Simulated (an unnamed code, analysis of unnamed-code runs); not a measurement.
**BP (F-43m): H_P, q = +1**

How does the lattice of BP (F-43m) respond to H_P at charge +1, and which states lie at the filling edge? The model is a cell of 54 host atoms with 1 P taken out and 1 H put in.

Method: plane-wave PAW DFT, PBE; relaxation and single points of a defect supercell at fixed charge in a uniform background, in the unnamed code.

### 1. The starting structure

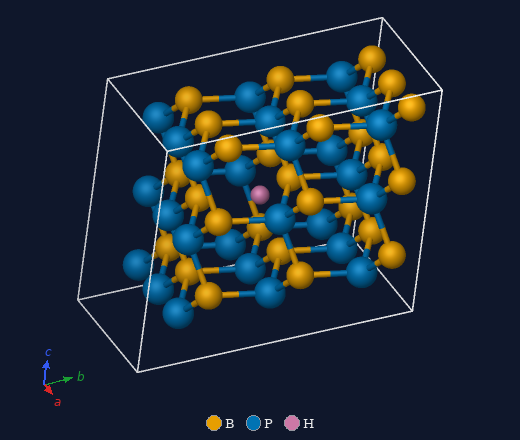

The starting structure, seen slightly off an axis (boron orange, phosphorus blue, hydrogen pink).

The cell holds 54 atoms: 27 B, 26 P and 1 H. Its edges and angles: a = 9.648 Å, b = 9.648 Å, c = 9.648 Å, α = 60.0°, β = 60.0°, γ = 60.0°. It derives from BP (space group F-43m). Nearest the centre at fractional (0.250, 0.583, 0.583): H10 at 0.00 Å, B35 at 1.97 Å, B17 at 1.97 Å, B29 at 1.97 Å, B33 at 1.97 Å, P16 at 3.22 Å, P14 at 3.22 Å, P6 at 3.22 Å. The cell carries charge +1.

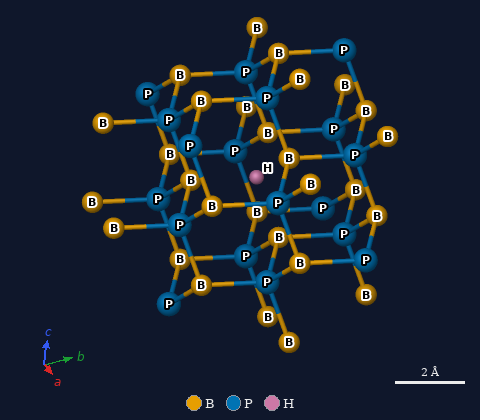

The atoms within 5 Å of the centre.

Structure file:

```xyz
54
Lattice="0.0000 6.8221 6.8221 6.8221 0.0000 6.8221 6.8221 6.8221 0.0000" Properties=species:S:1:pos:R:3 pbc="T T T"
B     0.0000    0.0000    0.0000
P     3.4111    3.4111    3.4111
B     2.2740    2.2740    0.0000
P     5.6851    5.6851    3.4111
B     4.5481    4.5481    0.0000
P     7.9592    7.9592    3.4111
B     2.2740    0.0000    2.2740
P     5.6851    3.4111    5.6851
B     4.5481    2.2740    2.2740
H     7.9592    5.6851    5.6851
B     6.8221    4.5481    2.2740
P    10.2332    7.9592    5.6851
B     4.5481    0.0000    4.5481
P     7.9592    3.4111    7.9592
B     6.8221    2.2740    4.5481
P    10.2332    5.6851    7.9592
B     9.0962    4.5481    4.5481
P    12.5073    7.9592    7.9592
B     0.0000    2.2740    2.2740
P     3.4111    5.6851    5.6851
B     2.2740    4.5481    2.2740
P     5.6851    7.9592    5.6851
B     4.5481    6.8221    2.2740
P     7.9592   10.2332    5.6851
B     2.2740    2.2740    4.5481
P     5.6851    5.6851    7.9592
B     4.5481    4.5481    4.5481
P     7.9592    7.9592    7.9592
B     6.8221    6.8221    4.5481
P    10.2332   10.2332    7.9592
B     4.5481    2.2740    6.8221
P     7.9592    5.6851   10.2332
B     6.8221    4.5481    6.8221
P    10.2332    7.9592   10.2332
B     9.0962    6.8221    6.8221
P    12.5073   10.2332   10.2332
B     0.0000    4.5481    4.5481
P     3.4111    7.9592    7.9592
B     2.2740    6.8221    4.5481
P     5.6851   10.2332    7.9592
B     4.5481    9.0962    4.5481
P     7.9592   12.5073    7.9592
B     2.2740    4.5481    6.8221
P     5.6851    7.9592   10.2332
B     4.5481    6.8221    6.8221
P     7.9592   10.2332   10.2332
B     6.8221    9.0962    6.8221
P    10.2332   12.5073   10.2332
B     4.5481    4.5481    9.0962
P     7.9592    7.9592   12.5073
B     6.8221    6.8221    9.0962
P    10.2332   10.2332   12.5073
B     9.0962    9.0962    9.0962
P    12.5073   12.5073   12.5073
```

Screening for the image-charge correction: ε∞ = 9.31, ε0 = 9.42, computed on the host (DFPT, PBEsol, on the r2SCAN cell), and a cell off the functional's own equilibrium shifts the ionic part.

The cell's shortest repeat is 9.6 Å.

The run is spin-polarised, with the moment locked to 1 μB.

### 2. Relaxation, PBE

Each atom starts 0.05 Å or so off its site in a random direction: a symmetric start keeps its symmetry, and would miss off-centre moves and Jahn–Teller distortions. Forces are taken at the zone centre alone. The cell holds 1 electron fewer than the neutral one, with a uniform background that keeps it neutral on the whole. The electron count is odd, so at least one spin is unpaired; this run locks the moment at 1 μB.

Input file qp1_M1.relax_smeared/input.yaml:

```yaml
crystal:
  lattice:
    - [0.0, 2.27404919, 2.27404919]
    - [2.27404919, 0.0, 2.27404919]
    - [2.27404919, 2.27404919, 0.0]
  atoms:
    - { symbol: B, position: [0.0, 0.0, 0.0] }
    - { symbol: P, position: [0.75, 0.75, 0.75] }
  supercell: [3, 3, 3]
  defects: [{ substitution: { at: 9, symbol: H } }]
total_charge: 1
basis:
  ecutwfc: 420
  xc_grid: 2
hamiltonian:
  xc: pbe
  pseudopotentials: { kind: paw, paw: { folder: soft_1 } }
kpoints:
  mp_grid: { grid: [1, 1, 1] }
magnetization:
  spin_polarized: true
  initial_magnetization: 1
  spin_locking: { lock_magnetization: hard }
scf:
  occupations: { method: fermi_dirac, width: 0.01 }
  max_iter: 80
output:
  forces: true
  charged_corrections: { epsilon: 9.31, static_epsilon: 9.42 }
relax:
  f_tol: 0.01
  max_steps: 80
  random_displacement: { amplitude: 0.05, seed: 3558 }
checkpoint:
  write: "../qp1_M1.relax_smeared.run"
  compress: false
  write_wavefunctions: true
  write_every: 100000
```

Started as:

```bash
> dft run input.yaml --threads 4 --pin off --max-ram 7536MiB --backend cpu --events-out ev --progress --plain --runs-dir out
```

Numbers of over 12 decimals in the logs are rounded to 6 here.

The log of the run:

```text
[... repeated set-up lines and file paths are left out, and long positions are rounded to six places ...]
Engine: dft, aarch64-unknown-linux-gnu
Pseudopotentials: kind: paw
Pseudopotential: B, paw, valence charge 3, recommended cutoff 420 eV (normal), soft_1/B.paw
Pseudopotential: P, paw, valence charge 5, recommended cutoff 420 eV (normal), soft_1/P.paw
Pseudopotential: H, paw, valence charge 1, recommended cutoff 420 eV (normal), soft_1/H.paw
Functional definition: PBE
  parameter kappa = 0.804
  parameter beta = 0.066725
  exchange = pbe_x(kappa = kappa, mu = beta*pi^2/3)
  correlation = pbe_c(beta = beta)
Crystal: 54 atoms, lattice volume = 635.029 Å³
Basis set: ecut = 420 eV, 12339 PW (Γ), exchange–correlation on 144×144×144 points (8 copies of the dense FFT grid, shifted against one another)
Bands: 160, of which v1, the nominal top of the filled ones, is band 106 counted from 1 (105 counted from 0)
Symmetry: 1 space group operations
k-points: 1
Non-local potential: B, projectors of the file, l = 0: 2, l = 1: 2, l = 2: 1
Non-local potential: P, projectors of the file, l = 0: 2, l = 1: 2, l = 2: 1
Non-local potential: H, projectors of the file, l = 0: 2, l = 1: 1
PAW form: soft (Blöchl's): semilocal exchange-correlation on the pseudo side does not see the compensation charge
PAW one-centre angular grid: B, 110 points (default); XC on 64 Gauss nodes
PAW one-centre angular grid: P, 110 points (default); XC on 64 Gauss nodes
PAW one-centre angular grid: H, 110 points (default); XC on 64 Gauss nodes
Starting moments: Σ|m| = 1 μB on 54 of 54 sites
Initial wavefunctions: pseudopotential atomic-orbital guess
Functional: x = pbe(κ = 0.804, μ = 0.219515), c = pbe(β = 0.066725)
SCF iter   1: F=—  HF=-23902.735258 eV  |F-HF|=—  |Δ(HF+E_count)|=         —  Δρ=4.67e-2 (↑4.66e-2 ↓4.67e-2)  dr2=6.19e1  dr2_m=5.22e-2  M=1.000 μB ∫|m|=1.003 μB  β_m=0.30  ethr=3.10e-3  ⟨swp⟩=8.0  Hψ=1618  notcnv=0
preconditioner: auto → Kerker (q_TF=auto, 2.271 Å⁻¹)  [metal: Δε(μ)=0.020 eV  Ē_g=10.232 eV  σ=0.010 eV  W_gap=0.47  n_scr=136 (ndim 8)  ℏωp=21.4 eV  f_vac=0.000  D(μ)=39.07/eV (n_scr^D=410)]
spin=Collinear: Kerker preconditioning applied to the charge; magnetization (m = ρ↑ − ρ↓) channel mixes plain (no charge-response kernel on spin).
SCF iter   2: F=—  HF=-23892.682244 eV  |F-HF|=—  |Δ(HF+E_count)|=    1.01e1  Δρ=3.32e-2 (↑3.30e-2 ↓3.32e-2)  dr2=3.06e1  dr2_m=2.98e-2  M=1.000 μB ∫|m|=1.013 μB  β_m=0.64  ethr=3.10e-3  ⟨swp⟩=2.0  Hψ=542  notcnv=0  defer=92
SCF iter   3: F=—  HF=-23883.353430 eV  |F-HF|=—  |Δ(HF+E_count)|=    9.33e0  Δρ=6.14e-3 (↑6.14e-3 ↓5.44e-3)  dr2=1.14e0  dr2_m=1.39e-2  M=1.000 μB ∫|m|=1.135 μB  β_m=0.79  ethr=3.10e-3  ⟨swp⟩=3.0  Hψ=472  notcnv=0  defer=92
SCF iter   4: F=—  HF=-23883.375882 eV  |F-HF|=—  |Δ(HF+E_count)|=   2.25e-2  Δρ=6.78e-3 (↑6.78e-3 ↓1.71e-3)  dr2=7.78e-1  dr2_m=5.65e-2  M=1.000 μB ∫|m|=1.211 μB  β_m=0.68  ethr=5.41e-4  ⟨swp⟩=3.0  Hψ=534  notcnv=0  defer=92
SCF iter   5: F=—  HF=-23883.364824 eV  |F-HF|=—  |Δ(HF+E_count)|=   1.11e-2  Δρ=1.52e-3 (↑1.52e-3 ↓1.17e-3)  dr2=4.32e-2  dr2_m=1.56e-3  M=1.000 μB ∫|m|=1.217 μB  β_m=0.84  ethr=3.69e-4  ⟨swp⟩=2.5  Hψ=288  notcnv=0  defer=92
SCF iter   6: F=—  HF=-23883.399683 eV  |F-HF|=—  |Δ(HF+E_count)|=   3.49e-2  Δρ=6.66e-4 (↑6.66e-4 ↓4.93e-4)  dr2=1.71e-2  dr2_m=1.73e-4  M=1.000 μB ∫|m|=1.217 μB  β_m=0.73  ethr=2.05e-5  ⟨swp⟩=3.5  Hψ=473  notcnv=0  defer=92
SCF iter   7: F=—  HF=-23883.399176 eV  |F-HF|=—  |Δ(HF+E_count)|=   5.07e-4  Δρ=1.70e-4 (↑1.70e-4 ↓1.37e-4)  dr2=4.13e-4  dr2_m=4.54e-5  M=1.000 μB ∫|m|=1.236 μB  β_m=0.86  ethr=8.13e-6  ⟨swp⟩=2.5  Hψ=377  notcnv=0  defer=92
SCF iter   8: F=—  HF=-23883.399900 eV  |F-HF|=—  |Δ(HF+E_count)|=   7.23e-4  Δρ=9.76e-5 (↑9.76e-5 ↓3.98e-5)  dr2=1.34e-4  dr2_m=1.98e-5  M=1.000 μB ∫|m|=1.237 μB  β_m=0.93  ethr=1.96e-7  ⟨swp⟩=2.0  Hψ=532  notcnv=0  defer=92
SCF iter   9: F=—  HF=-23883.399940 eV  |F-HF|=—  |Δ(HF+E_count)|=   4.02e-5  Δρ=5.11e-5 (↑5.11e-5 ↓1.89e-5)  dr2=3.49e-5  dr2_m=5.22e-6  M=1.000 μB ∫|m|=1.238 μB  β_m=0.97  ethr=6.37e-8  ⟨swp⟩=2.0  Hψ=387  notcnv=0  defer=92
SCF iter  10: F=—  HF=-23883.399949 eV  |F-HF|=—  |Δ(HF+E_count)|=   8.74e-6  Δρ=1.59e-5 (↑1.59e-5 ↓6.60e-6)  dr2=3.16e-6  dr2_m=5.36e-7  M=1.000 μB ∫|m|=1.238 μB  β_m=0.98  ethr=1.65e-8  ⟨swp⟩=2.0  Hψ=421  notcnv=0  defer=92
SCF iter  11: F=—  HF=-23883.399950 eV  |F-HF|=—  |Δ(HF+E_count)|=   1.25e-6  Δρ=4.96e-6 (↑4.96e-6 ↓3.13e-6)  dr2=2.90e-7  dr2_m=6.74e-8  M=1.000 μB ∫|m|=1.238 μB  β_m=0.99  ethr=1.18e-9  ⟨swp⟩=4.0  Hψ=833  notcnv=0
SCF iter  12: F=—  HF=-23883.399950 eV  |F-HF|=—  |Δ(HF+E_count)|=   1.76e-7  Δρ=2.94e-6 (↑2.94e-6 ↓8.31e-7)  dr2=1.22e-7  dr2_m=1.63e-8  M=1.000 μB ∫|m|=1.238 μB  β_m=1.00  ethr=1.38e-10  ⟨swp⟩=3.0  Hψ=699  notcnv=0
SCF iter  13: F=—  HF=-23883.399950 eV  |F-HF|=—  |Δ(HF+E_count)|=   2.55e-8  Δρ=2.82e-6 (↑2.82e-6 ↓5.76e-7)  dr2=1.40e-7  dr2_m=1.14e-8  M=1.000 μB ∫|m|=1.238 μB  β_m=0.80  ethr=5.80e-11  ⟨swp⟩=3.0  Hψ=580  notcnv=0
SCF iter  14: F=-23883.399950 eV  HF=-23883.399950 eV  |F-HF|=2.24e-9  |Δ(HF+E_count)|=   1.28e-9  Δρ=5.14e-7 (↑5.14e-7 ↓2.21e-7)  dr2=3.99e-9  dr2_m=5.16e-10  M=1.000 μB ∫|m|=1.238 μB  ethr=5.80e-11  ⟨swp⟩=2.0  Hψ=487  notcnv=0
SCF 1 converged in 14 iterations: F = -23883.399950 eV  dr2 = 3.99e-9
  greatest PAW one-centre occupation: 0.757 electrons in one spin orbital (limit 2), on the P atom at site 45 (counted from 0), in its partial waves of l = 0
relax step   1: F+E_penalty+E_count = -23883.39995015 eV  Δ(F+E_penalty+E_count) = +0.000e0 eV  max|allowed force component| = 1.865e0 eV/Å  Δτ_max = 0.0000 Å  (14 SCF iters, dr2 threshold 2.50e-6 eV, accepted)
[... the SCF cycles and remarks between the steps are left out from here to the last step ...]
relax step   2: F+E_penalty+E_count = -23884.98032084 eV  Δ(F+E_penalty+E_count) = -1.580e0 eV  max|allowed force component| = 9.627e-1 eV/Å  Δτ_max = 0.1950 Å  (10 SCF iters, dr2 threshold 1.00e-4 eV, accepted)
relax step   3: F+E_penalty+E_count = -23885.64805201 eV  Δ(F+E_penalty+E_count) = -6.677e-1 eV  max|allowed force component| = 9.970e-1 eV/Å  Δτ_max = 0.1986 Å  (8 SCF iters, dr2 threshold 5.79e-5 eV, accepted)
relax step   4: F+E_penalty+E_count = -23886.22543809 eV  Δ(F+E_penalty+E_count) = -5.774e-1 eV  max|allowed force component| = 1.530e0 eV/Å  Δτ_max = 0.1977 Å  (7 SCF iters, dr2 threshold 1.00e-4 eV, accepted)
relax step   5: F+E_penalty+E_count = -23886.79497849 eV  Δ(F+E_penalty+E_count) = -5.695e-1 eV  max|allowed force component| = 1.112e0 eV/Å  Δτ_max = 0.1966 Å  (6 SCF iters, dr2 threshold 1.00e-4 eV, accepted)
relax step   6: F+E_penalty+E_count = -23886.85943594 eV  Δ(F+E_penalty+E_count) = -6.446e-2 eV  max|allowed force component| = 1.810e0 eV/Å  Δτ_max = 0.1949 Å  (5 SCF iters, dr2 threshold 1.00e-4 eV, accepted)
relax step   7: F+E_penalty+E_count = -23886.99039412 eV  Δ(F+E_penalty+E_count) = -1.310e-1 eV  max|allowed force component| = 3.094e-1 eV/Å  Δτ_max = 0.0923 Å  (5 SCF iters, dr2 threshold 1.00e-4 eV, accepted)
relax step   8: F+E_penalty+E_count = -23886.99559314 eV  Δ(F+E_penalty+E_count) = -5.199e-3 eV  max|allowed force component| = 8.410e-2 eV/Å  Δτ_max = 0.0428 Å  (6 SCF iters, dr2 threshold 5.98e-6 eV, accepted)
relax step   9: F+E_penalty+E_count = -23886.99939493 eV  Δ(F+E_penalty+E_count) = -3.802e-3 eV  max|allowed force component| = 9.019e-3 eV/Å  Δτ_max = 0.0203 Å  (7 SCF iters, dr2 threshold 4.42e-7 eV, accepted)
iter 1 solved again at ethr=2.43e-12 eV; its pass at ethr=3.10e-3 eV (dr2=5.13e-9 eV) is discarded
SCF iter   1: F=—  HF=-23886.999395 eV  |F-HF|=—  |Δ(HF+E_count)|=         —  Δρ=4.69e-7 (↑4.69e-7 ↓3.05e-7)  dr2=5.15e-9  dr2_m=3.19e-10  M=1.000 μB ∫|m|=1.192 μB  β_m=0.30  ethr=2.43e-12  ⟨swp⟩=1.0  Hψ=888  notcnv=0  defer=92
SCF iter   2: F=-23886.999395 eV  HF=-23886.999395 eV  |F-HF|=8.04e-10  |Δ(HF+E_count)|=  5.49e-10  Δρ=3.22e-7 (↑3.22e-7 ↓2.45e-7)  dr2=1.95e-9  dr2_m=1.91e-10  M=1.000 μB ∫|m|=1.192 μB  ethr=2.43e-12  ⟨swp⟩=2.0  Hψ=487  notcnv=0
SCF 10 converged in 2 iterations: F = -23886.999395 eV  dr2 = 1.95e-9
relax step  10: F+E_penalty+E_count = -23886.99939493 eV  Δ(F+E_penalty+E_count) = -2.030e-9 eV  max|allowed force component| = 9.020e-3 eV/Å  Δτ_max = 0.0000 Å  (2 SCF iters, accepted)
NSCF: frozen V_eff on 1 k-points
the band table was solved once a step of the walk had ended and its energy, with any forces and stress, was formed, with the checks that follow a solve (1694 applications of the Hamiltonian). They found nothing against the state; [...]
SCF converged after 2 iterations
Magnetization: 1.0000 μB (106.0000 up, 105.0000 down)
Absolute magnetization: 1.1966 μB (∫|ρ↑−ρ↓|, with the PAW one-centre terms)
Spin contamination: 0.0064 ħ² per cell (⟨S²⟩ above its minimum at these occupations)
Per-site moments (μB) at R_I (Å): [(0.00286142, 0.810291), (0.00127619, 0.811214), (0.00332923, 0.808721), [... 51 left out ...]
Free energy (F): -23886.999395 eV
Harris-Foulkes:  -23886.999395 eV  (|F-HF|=8.04e-10)
Internal energy: -23886.999395 eV  (E = F + TS)
E sigma→0 (E₀):  -23886.999395 eV
Fermi energy:    9.278513 (↑ 9.649715, ↓ 9.003866) eV
--- Per-component energies (eV) ---
  E_band       = 524.398495
  E_kinetic    = 3219.543907
  E_local      = -1920.539001  (includes V_loc(G=0)·N_el)
  E_nonlocal   = 1033.755463
  E_hartree    = 561.927744
  E_xc         = -2808.456204
  E_vxc        = -2663.788714  (∫ρ·V_xc dr)
  E_paw        = -16621.991201  (= ΣΔE_a)
  E_vpaw       = -268.427985  (= ΣTr[D̂ρ^β])
  E_aug_tail   = -0.000852  (compensation charges beyond the density's cutoff)
  E_ewald      = -7351.239252
  E_smearing   = -0.000000  (= −TS)
  E_closure    = 0.000000  (closes the sum)
  E_deformation_potential = 15.786771  (in the stress; not in F)
  Σ components = -23886.999395   (vs F -23886.999395, Δ=0.00e0)
--- Forces (eV/Å), atoms counted from 1 ---
  atom   1  B      0.00179644    -0.00195440     0.00249271
  atom   2  P     -0.00070798     0.00173508    -0.00018040
  [... 1 atom left out ...]
  atom   4  P     -0.00727419     0.00308585    -0.00394926
  [... 3 atoms left out ...]
  atom   8  P     -0.00011849     0.00440165     0.00819875
  [... 1 atom left out ...]
  atom  10  H      0.00394860     0.00240845    -0.00005400
  [... 3 atoms left out ...]
  atom  14  P     -0.00490758    -0.00095584     0.00097899
  [... 1 atom left out ...]
  atom  16  P      0.00133786    -0.00077513     0.00077402
  atom  17  B     -0.00258814     0.00126785    -0.00482130
  [... 8 atoms left out ...]
  atom  26  P      0.00036707    -0.00611753    -0.00435664
  [... 2 atoms left out ...]
  atom  29  B      0.00219958    -0.00269243     0.00305637
  [... 3 atoms left out ...]
  atom  33  B     -0.00546199     0.00165904    -0.00271115
  [... 1 atom left out ...]
  atom  35  B     -0.00333608     0.00529906    -0.00245250
  [... 19 atoms left out ...]
  max |Σ_I F_I| component: 3.10e-5 eV/Å
--- Charged-cell corrections in eV (Makov–Payne, q = +1.000 e, ε = 9.420) ---
  F (periodic)     = -23886.999395  (uncorrected; the corrections below are reported, never added to it)
  E_corr1          = +0.256830  (monopole, q²α_M/2εL)
  F Makov-Payne    = -23886.742565  (F + E_corr1; no measured alignment; for a localised charge, not one spread in a band: unchecked)
  no potential alignment in this run, which stands beside a crystal: run the host's input off dft write-host-input, and read the two finished runs by dft place-levels (neither reads a slab, a wire or a sheet, whose cell leaves a vacuum)
--- Band table (eV) ---
  k-point 0 ↑: bands = ["-6.4725", "-4.6900", "-4.6897", "-4.6749", [... 152 left out ...] "15.2545", "15.2548", "15.3657", "16.5294"]
  k-point 0 ↓: bands = ["-6.4554", "-4.6628", "-4.6625", "-4.6596", [... 152 left out ...] "15.3080", "15.3083", "15.4363", "16.5846"]
--- Relaxed structure (10 steps of the walk, 10 accepted, 0 SCFs on fresh bases) ---
  F+E_penalty+E_count = -23886.99939493 eV   max|allowed force component| = 9.020e-3 eV/Å
  atoms:
    - { symbol: B, position: [-0.001140, 0.001861, -0.000186] }
    - { symbol: P, position: [0.249205, 0.252250, 0.249450] }
    [... 1 atom left out ...]
    - { symbol: P, position: [0.248640, 0.252063, 0.582201] }
    [... 3 atoms left out ...]
    - { symbol: P, position: [0.248005, 0.583811, 0.251692] }
    [... 1 atom left out ...]
    - { symbol: H, position: [0.285427, 0.477130, 0.618701] }
    [... 3 atoms left out ...]
    - { symbol: P, position: [0.247814, 0.919736, 0.251469] }
    [... 1 atom left out ...]
    - { symbol: P, position: [0.247865, 0.919736, 0.581394] }
    - { symbol: B, position: [-0.040356, 0.681704, 0.679496] }
    [... 8 atoms left out ...]
    - { symbol: P, position: [0.583314, 0.583793, 0.251711] }
    [... 2 atoms left out ...]
    - { symbol: B, position: [0.336993, 0.322309, 0.670516] }
    [... 3 atoms left out ...]
    - { symbol: B, position: [0.345969, 0.681713, 0.293179] }
    [... 1 atom left out ...]
    - { symbol: B, position: [0.345994, 0.681722, 0.679506] }
    [... 19 atoms left out ...]
```

Wall time 58 s (4 threads of Arm Neoverse V1, shared host); peak memory 1 GiB.

The steps of the relaxation:

```tsv
step	energy less that of the first step (eV)	largest force component (eV/Å)
1	0.0000	1.8647
2	-1.5804	0.9627
3	-2.2481	0.9970
4	-2.8255	1.5302
5	-3.3950	1.1123
6	-3.4595	1.8101
7	-3.5904	0.3094
8	-3.5956	0.0841
9	-3.5994	0.0090
10	-3.5994	0.0090
```

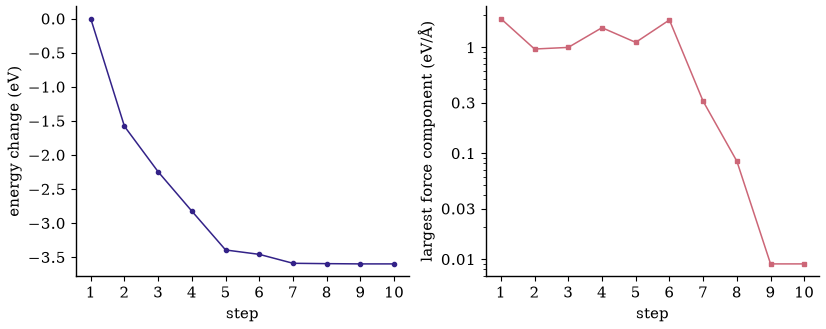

Energy and largest force along the relaxation.

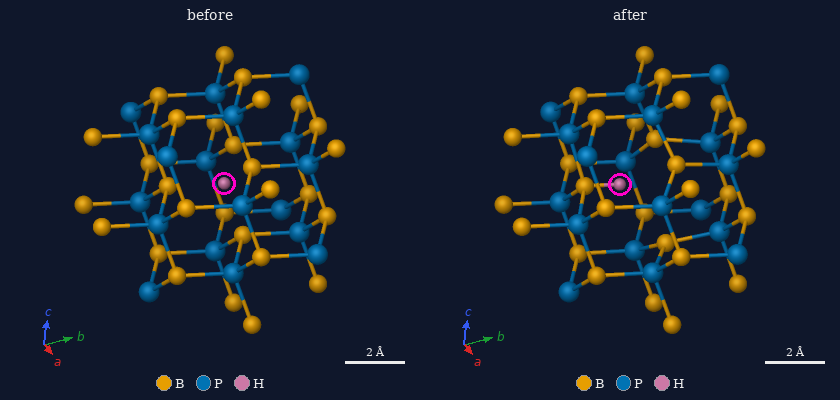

Before and after: the atoms that start within 5 Å of the centre. H10, which moves most, is ringed if it is among them.

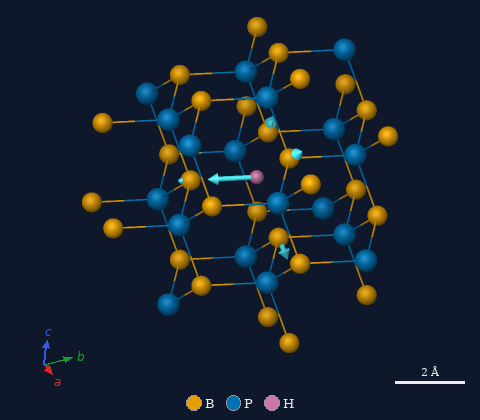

Displacements in the relaxation from the typed sites near the centre, exaggerated, the mean shift taken out; the longest in the cell stands for 0.84 Å.

The atoms that moved most (Å, from the sites as typed, ahead of the random displacement, the mean shift of all atoms taken out):

```tsv
atom	dx	dy	dz	length
H10	-0.486	0.483	-0.484	0.839
B35	0.188	0.174	0.188	0.317
B17	0.187	-0.188	-0.174	0.317
B33	-0.174	-0.187	0.187	0.317
B29	-0.052	0.051	-0.052	0.089
P14	0.028	-0.005	0.005	0.029
P52	0.005	-0.005	0.028	0.029
P16	0.005	-0.028	0.005	0.028
```

The largest force component ends at 0.0090 eV/Å, within the tolerance of 0.01 eV/Å. The energy fell by 3.60 eV, counted from the randomly displaced start.

Neighbours of H10 at the end:

```tsv
atom	distance (Å)
B29	1.220
P4	2.574
P22	2.575
P6	2.576
B33	2.687
B17	2.689
B35	2.690
P8	3.315
P26	3.316
P46	3.316
P28	3.318
P48	3.318
P12	3.319
```

Among the atoms that came to bonding distance: B29–H10 1.22 Å (from 1.97).

(Continued in part 2 of 2.)

[Logs are printed without paths, hosts, clocks, repeated set-up lines and the standing remarks that a program may print on its own settings, such as how far it seeks lower states.]

[Hosts, paths, dates, database ids (printed as entryN), source tags and the programs' standing remarks are cut or masked in the printed files.]

[A defect's name tells the site on which it was built; relaxed atoms can leave that site.]

[For some hosts the program warned that the k-mesh of the response run may be too coarse for force constants and the static dielectric constant; such warnings are not shown here.]
